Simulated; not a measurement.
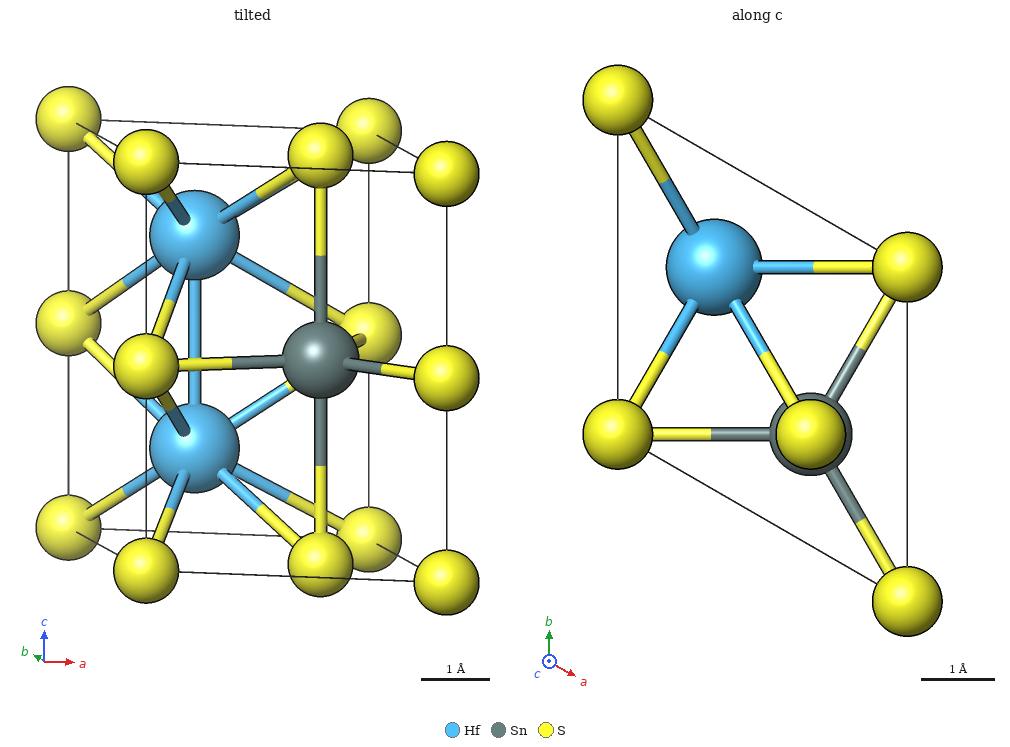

Crystal structure, ball-and-stick style, seen slightly off an axis and along the c axis. Atoms at the boundary of the conventional unit cell (the box) are drawn once for each face, edge or corner they touch. Cell: a = 4.64 Å, b = 4.64 Å, c = 6.14 Å, α = 90.00°, β = 90.00°, γ = 120.00°.

Starting structure: a structure type filled with these elements by a generator (whether the compound takes this form wasn't checked). Earlier steps of the study, as a rule a relaxation of our own, may have changed the cell and positions, so they can lie some per cent off the listed ones. It went into a calculation with the program.

**What is this?**

Chemical formula Hf2SnS3. Space group P-6m2 (No. 187), lattice primitive hexagonal. Cell content: 2 Hf, 1 Sn, 3 S, that is 1 formula unit.

Electronic-structure method: DFT PBE, scalar-relativistic, plane waves, PAW. Parameters: a basis cut at 420 eV, a 12×12×6 mesh of k-points, Gaussian smearing of 0.1 eV, no spin polarisation.

**Predict the gap.**

A metal: bands cross the Fermi level.

**What net charge does each kind of atom have (Bader)?**

Hf +1.39 e; Sn -0.05 e; S -1.00 to -0.85 e.

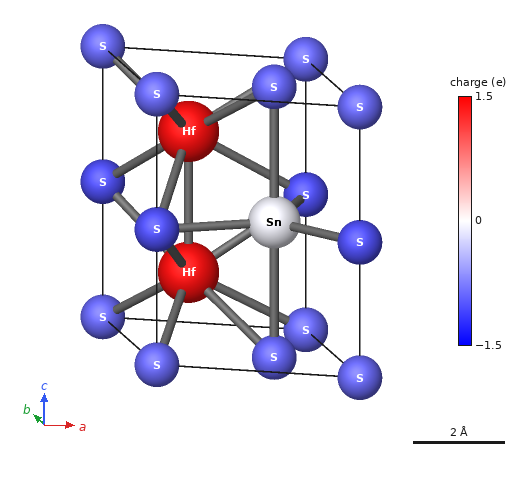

The atoms coloured by those charges. The run's cell of 6 atoms is drawn.

**Can this geometry be taken as optimised?**

Yes. The largest force is 0.01 eV/Å. The pressure is 0.0 GPa, close to zero.

The PBE single point behind this (6 atoms in its input) took 4.3 min on one thread of Arm Neoverse V1, with a peak memory of 0.8 GiB. Launch command: `dft run input.yaml --threads 1 --pin off --max-ram 2560MiB --backend cpu --events-out ev --progress --plain --runs-dir out`. The host was shared with other jobs. The program was a development build.
